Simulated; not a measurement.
# The crystal structure of AlAsO₄

AlAsO₄ in the trigonal space group P3₁21, a = 5.046 Å and c = 11.302 Å. The picture shows the structure after relaxing cell and atoms with PBEsol.

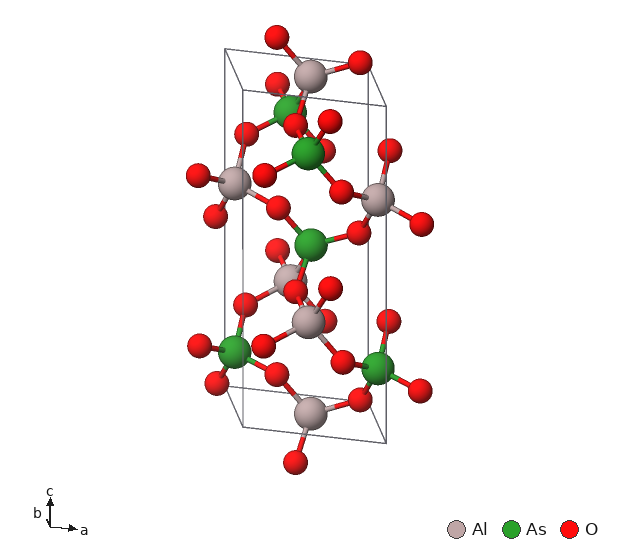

Thin lines mark the conventional cell. Atoms beyond the cell are drawn where they complete the neighbours of those inside.

## Exercises

1. How many O atoms surround each Al, and how are they arranged?
2. How many O atoms surround each As, and how are they arranged?
3. And seen from O: to which atoms is it bound?

## Answers

1. Four O, at the corners of a tetrahedron, 1.76 Å away.
2. Four O, at the corners of a tetrahedron, 1.68–1.69 Å away.
3. To one Al and one As.

The structure is taken as given: this run doesn't tell whether it is the form that the compound takes at room conditions.

Run time: 3.6 min on 1 thread of Arm Neoverse V2, shared host (cell relaxation, PBEsol, AlAsO4, 18 atoms, k-mesh 6×6×3, cutoff 420 eV).
